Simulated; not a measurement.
# The band structure of WSe₂ under strain

WSe₂ in the hexagonal space group P6₃/mmc; a = 3.290 Å and c = 12.970 Å. Computed with LDA (a plane-wave cutoff of 420 eV and 6 × 6 × 2 k-points). Changes of the cell edges count from the unstrained cell. Each panel has its zero at its own valence-band top.

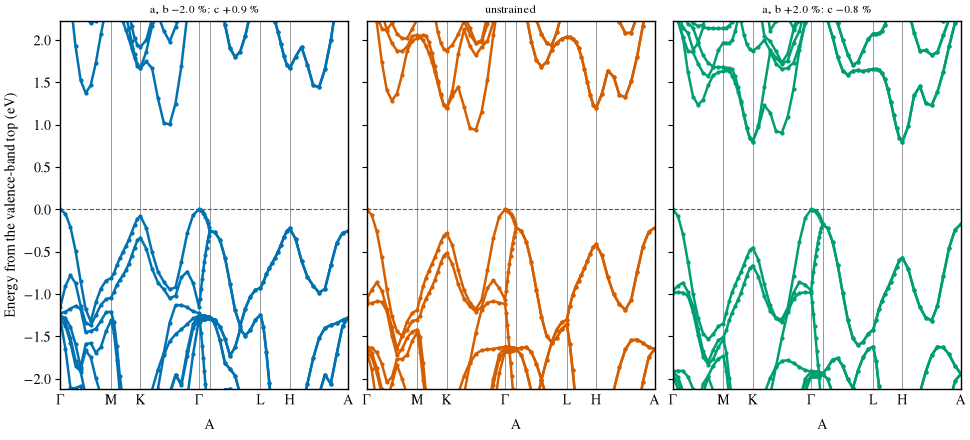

| cell | gap on the path (eV) | smallest vertical gap (eV) | valence top | conduction bottom |
| --- | --- | --- | --- | --- |
| a, b −2.0 %; c +0.9 % | 1.00 | 1.74 | Γ | between Γ and K (about 50 % of the way from Γ) |
| unstrained | 0.94 | 1.47 | Γ | between K and Γ (about 50 % of the way from K) |
| a, b +2.0 %; c −0.8 % | 0.80 | 1.25 | Γ | K and H |

The gap on this path is largest at a, b −2.0 %; c +0.9 %, 1.00 eV, and smallest at a, b +2.0 %; c −0.8 %, 0.80 eV. LDA as a rule gives too small a gap, so the measured one is probably larger. No spin–orbit coupling is included, which for W changes the bands noticeably.

Run times and hardware (SCF and bands, LDA, WSe2, 6 atoms, k-mesh 6×6×2, cutoff 420 eV): 3 runs, 2.6 to 3.1 s each, on 1 × NVIDIA GB200 (shared by up to 2 runs) with 16 threads of Arm Neoverse V2, shared host.
